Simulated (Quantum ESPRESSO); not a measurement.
# Density of states of NbP

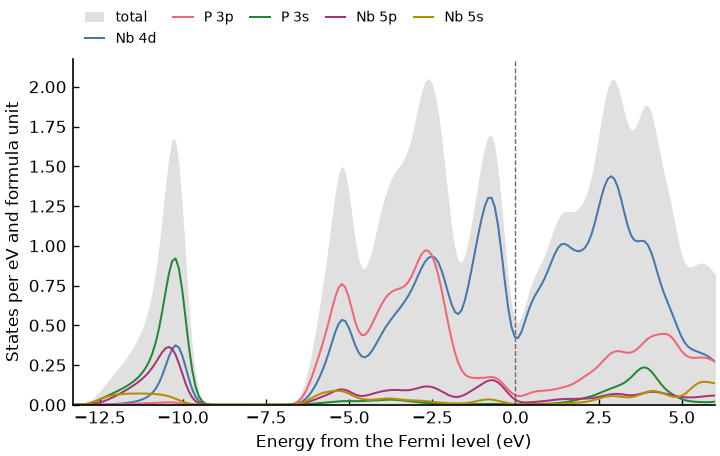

NbP, tetragonal, space group I4₁md (No. 109), with a = 3.350 Å and c = 11.480 Å. Computed with LDA in Quantum ESPRESSO (a plane-wave cutoff of 544 eV and 10 × 10 × 10 k-points). The curves are smoothed (Gaussian, σ = 0.25 eV). Zero is the Fermi level.

At the Fermi level lie 0.54 states per eV and formula unit, mainly Nb 4d (79 %) with P 3p (12 %). That is read off the smoothed curve; the run's unsmoothed value, 0.24, hangs more on the mesh. The Fermi level lies at a dip of the curve, which within 1.5 eV rises to 1.7 below and 1.2 above. From the Fermi level filled states run without a break down to −6.3 eV; the lowest 1 eV of this range is a mix of P 3p (52 %) and Nb 4d (31 %). Between −6.3 and 0 eV lie 4.0 filled Nb 4d states per atom, on average at −2.5 eV.

Measured cost of this study's runs, whether or not they are used above (LDA, NbP, 4 atoms, k-mesh 10×10×10, cutoff 544.2 eV), all on 4 MPI ranks of Arm Neoverse V2, shared host:

| program | run | wall time |
| --- | --- | --- |
| Quantum ESPRESSO's pw.x | SCF | 40 s |
| Quantum ESPRESSO's projwfc.x | projections | 3.4 s |

Each time is that of one step. Some steps read the files of earlier runs, which need not all be listed here.

[This study's Quantum ESPRESSO runs used version 7.5.]
